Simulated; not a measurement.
# Two runs on Ca

System: Ca (I4/mmm, 1 atom in the cell).
Method of run A: DFT PBEsol, scalar-relativistic, plane waves, PAW, no spin polarisation.

The structure derives from a Materials Project entry. Text and figures count atoms from 1; the logs count them from 0 in places.

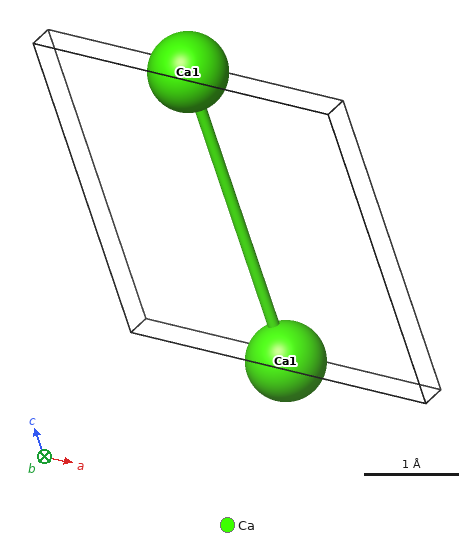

The structure as given in the input (ball-and-stick view of the cell of the calculation, seen at an oblique angle; atoms are numbered from 1 in the order of the input).

### Input, run A
```yaml
crystal:
  lattice:
    - [-2.0287885113, 2.0287885113, 2.0204256252]
    - [2.0287885113, -2.0287885113, 2.0204256252]
    - [2.0287885113, 2.0287885113, -2.0204256252]
  atoms:
    - { symbol: Ca, position: [0.5, 0.5, 0.0] }
basis:
  ecutwfc: 420
kpoints:
  mp_grid: { grid: [16, 16, 16] }
hamiltonian:
  xc: pbesol
scf:
  occupations: { method: gaussian, width: 0.15 }
output:
  forces: true
  stress: true
  eigenvalues: true
```

Hardware: 1 thread of an Arm (aarch64) CPU, shared host.

### Output, shortened to warnings, some set-up lines, iterations and results (run A)
```
Basis set: ecut = 420 eV, 627 PW (Γ), exchange–correlation on 48×48×48 points (8 copies of the dense FFT grid, shifted against one another)
Symmetry: 16 space group operations
k-points: 349 of 4096
Initial density: superposition of atomic densities (neutral atoms: chi_scale 0, normalization atom), corrected by the library's trained network
[...]
SCF iter   1: F=—  HF=-1793.639385 eV  |F-HF|=—  |Δ(HF+E_count)|=         —  Δρ=2.44e-3  dr2=1.21e-3  ethr=1.77e-3  ⟨swp⟩=5.9  Hψ=25331  notcnv=0
SCF iter   2: F=—  HF=-1793.639152 eV  |F-HF|=—  |Δ(HF+E_count)|=   2.32e-4  Δρ=1.32e-3  dr2=3.96e-4  ethr=1.21e-5  ⟨swp⟩=2.1  Hψ=7488  notcnv=0
SCF iter   3: F=—  HF=-1793.639205 eV  |F-HF|=—  |Δ(HF+E_count)|=   5.23e-5  Δρ=2.59e-4  dr2=2.45e-5  ethr=3.96e-6  ⟨swp⟩=2.3  Hψ=4910  notcnv=0
SCF iter   4: F=—  HF=-1793.639209 eV  |F-HF|=—  |Δ(HF+E_count)|=   4.01e-6  Δρ=4.38e-5  dr2=6.59e-7  ethr=2.45e-7  ⟨swp⟩=1.5  Hψ=3331  notcnv=0
SCF iter   5: F=-1793.639209 eV  HF=-1793.639209 eV  |F-HF|=1.23e-9  |Δ(HF+E_count)|=   8.59e-9  Δρ=8.94e-6  dr2=1.65e-8  ethr=6.59e-9  ⟨swp⟩=2.1  Hψ=4486  notcnv=0
SCF iter   6: F=-1793.639209 eV  HF=-1793.639209 eV  |F-HF|=1.40e-10  |Δ(HF+E_count)|=   1.80e-9  Δρ=1.61e-6  dr2=4.91e-10  ethr=1.65e-10  ⟨swp⟩=1.2  Hψ=9701  notcnv=0
SCF 1 converged in 6 iterations: F = -1793.639209 eV  dr2 = 4.91e-10
SCF converged after 6 iterations
Free energy (F): -1793.639209 eV
Harris-Foulkes:  -1793.639209 eV  (|F-HF|=1.40e-10)
Internal energy: -1793.628374 eV  (E = F + TS)
E sigma→0 (E₀):  -1793.633791 eV
Entropy (-TS):   -0.010835 eV (-10.835 meV/atom)
Fermi energy:    6.731266 eV
--- Per-component energies (eV) ---
  E_band       = -152.341965
  E_kinetic    = 277.988357
  E_local      = -775.264032  (includes V_loc(G=0)·N_el)
  E_nonlocal   = 65.114012
  E_hartree    = 257.188098
  E_xc         = -135.276404
  E_vxc        = -169.587548  (∫ρ·V_xc dr)
  E_paw        = -836.856877  (= ΣΔE_a)
  E_vpaw       = -64.968683  (= ΣTr[D̂ρ^β])
  E_aug_tail   = -0.000006  (compensation charges beyond the density's cutoff)
  E_ewald      = -646.640317
  E_core_change = 0.118794  (= ΣΔE_core)
  E_smearing   = -0.010835  (= −TS)
  E_closure    = 0.000000  (closes the sum)
  Σ components = -1793.639209   (vs F -1793.639209, Δ=0.00e0)
--- Forces (eV/Å), atoms counted from 1 ---
  atom   1  Ca     0.00000000     0.00000000    -0.00000000
  max |Σ_I F_I| component: 3.16e-30 eV/Å
--- Stress (GPa, compression-positive) ---
        4.438653       0.000000      -0.000000
        0.000000       4.438653       0.000000
       -0.000000       0.000000       4.465175
  P = ⅓ Tr σ = 4.4475 GPa (44.475 kbar)
```

The input of run B differs as follows (lines with − go, lines with + come):
```diff
-    - [-2.0287885113, 2.0287885113, 2.0204256252]
-    - [2.0287885113, -2.0287885113, 2.0204256252]
-    - [2.0287885113, 2.0287885113, -2.0204256252]
+    - [-2.1169967075, 2.1169967075, 2.0204256252]
+    - [2.1169967075, -2.1169967075, 2.0204256252]
+    - [2.1169967075, 2.1169967075, -2.0204256252]
```

Predict how the results change.

With the same functional and potentials, run B lies 59.3 meV per atom lower. The pressure goes from 4.45 to 2.20 GPa. The volume per atom goes from 33.26 to 36.22 Å³. The number of SCF iterations is the same. The plane waves at Γ go from 627 to 695.

### Output, shortened to warnings, some set-up lines, iterations and results (run B)
```
Basis set: ecut = 420 eV, 695 PW (Γ), exchange–correlation on 50×50×50 points (8 copies of the dense FFT grid, shifted against one another)
Symmetry: 16 space group operations
k-points: 349 of 4096
Initial density: superposition of atomic densities (neutral atoms: chi_scale 0, normalization atom), corrected by the library's trained network
[...]
SCF iter   1: F=—  HF=-1793.698933 eV  |F-HF|=—  |Δ(HF+E_count)|=         —  Δρ=2.41e-3  dr2=1.48e-3  ethr=1.77e-3  ⟨swp⟩=5.9  Hψ=25461  notcnv=0
SCF iter   2: F=—  HF=-1793.698537 eV  |F-HF|=—  |Δ(HF+E_count)|=   3.95e-4  Δρ=1.19e-3  dr2=3.98e-4  ethr=1.48e-5  ⟨swp⟩=2.1  Hψ=7467  notcnv=0
SCF iter   3: F=—  HF=-1793.698511 eV  |F-HF|=—  |Δ(HF+E_count)|=   2.63e-5  Δρ=2.36e-4  dr2=2.37e-5  ethr=3.98e-6  ⟨swp⟩=2.5  Hψ=5001  notcnv=0
SCF iter   4: F=—  HF=-1793.698511 eV  |F-HF|=—  |Δ(HF+E_count)|=   3.63e-7  Δρ=4.27e-5  dr2=9.41e-7  ethr=2.37e-7  ⟨swp⟩=1.0  Hψ=3147  notcnv=0
SCF iter   5: F=-1793.698511 eV  HF=-1793.698511 eV  |F-HF|=4.86e-9  |Δ(HF+E_count)|=   1.10e-7  Δρ=9.84e-6  dr2=1.35e-8  ethr=9.41e-9  ⟨swp⟩=2.3  Hψ=4891  notcnv=0
SCF iter   6: F=-1793.698511 eV  HF=-1793.698511 eV  |F-HF|=2.16e-10  |Δ(HF+E_count)|=   5.37e-9  Δρ=1.40e-6  dr2=2.91e-10  ethr=1.35e-10  ⟨swp⟩=2.0  Hψ=9575  notcnv=0
SCF 1 converged in 6 iterations: F = -1793.698511 eV  dr2 = 2.91e-10
SCF converged after 6 iterations
Free energy (F): -1793.698511 eV
Harris-Foulkes:  -1793.698511 eV  (|F-HF|=2.16e-10)
Internal energy: -1793.684448 eV  (E = F + TS)
E sigma→0 (E₀):  -1793.691479 eV
Entropy (-TS):   -0.014063 eV (-14.063 meV/atom)
Fermi energy:    6.051941 eV
--- Per-component energies (eV) ---
  E_band       = -160.834612
  E_kinetic    = 276.906235
  E_local      = -802.191035  (includes V_loc(G=0)·N_el)
  E_nonlocal   = 64.940204
  E_hartree    = 266.709637
  E_xc         = -134.850538
  E_vxc        = -169.011965  (∫ρ·V_xc dr)
  E_paw        = -836.798025  (= ΣΔE_a)
  E_vpaw       = -64.897372  (= ΣTr[D̂ρ^β])
  E_aug_tail   = -0.000006  (compensation charges beyond the density's cutoff)
  E_ewald      = -628.519714
  E_core_change = 0.118794  (= ΣΔE_core)
  E_smearing   = -0.014063  (= −TS)
  E_closure    = 0.000000  (closes the sum)
  Σ components = -1793.698511   (vs F -1793.698511, Δ=0.00e0)
--- Forces (eV/Å), atoms counted from 1 ---
  atom   1  Ca     0.00000000    -0.00000000     0.00000000
  max |Σ_I F_I| component: 3.16e-30 eV/Å
--- Stress (GPa, compression-positive) ---
        2.158609       0.000000       0.000000
        0.000000       2.158609       0.000000
        0.000000       0.000000       2.293731
  P = ⅓ Tr σ = 2.2036 GPa (22.036 kbar)
```

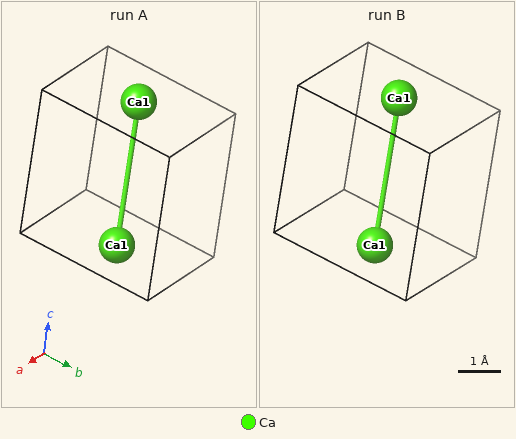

The two input geometries at one scale (ball-and-stick view of the cell of the calculation, seen slightly off an axis). The atoms keep their places relative to the cell (all moves are under 0.005 Å). The drawn cell changes as follows: a = b = c 3.509 → 3.612 Å (+2.9 %), α 109.4° → 108.2°, β 109.4° → 108.2°, γ 109.7° → 112.0°; the volume changes by +8.9 %. Among the contacts that change: Ca1–Ca1 3.509 → 3.612 Å.

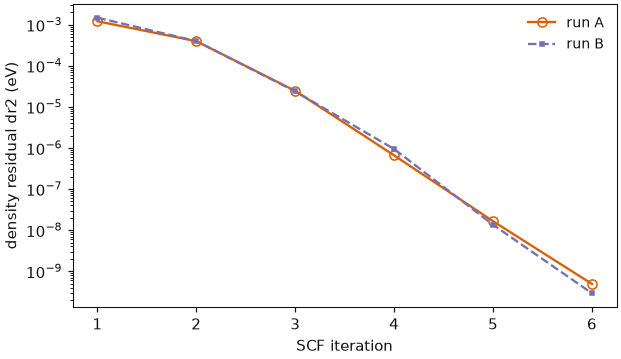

Convergence of the two runs: density residual dr2 against the SCF iteration. Run A takes 6 iterations in all, and run B takes 6.

### The two runs side by side

```csv
quantity,run A,run B
outcome,converged,converged
free energy per atom (eV),−1793.6392,−1793.6985
"energy per atom, smearing taken to zero (eV)",−1793.6338,−1793.6915
gap on the mesh (eV),0.00,0.00
pressure (GPa),4.45,2.20
volume per atom (Å³),33.26,36.22
largest force (eV/Å),0.000,0.000
SCF iterations,6,6
irreducible k-points,349,349
plane waves at Γ,627,695
wall time (shared host),5.1 s,6 s
```
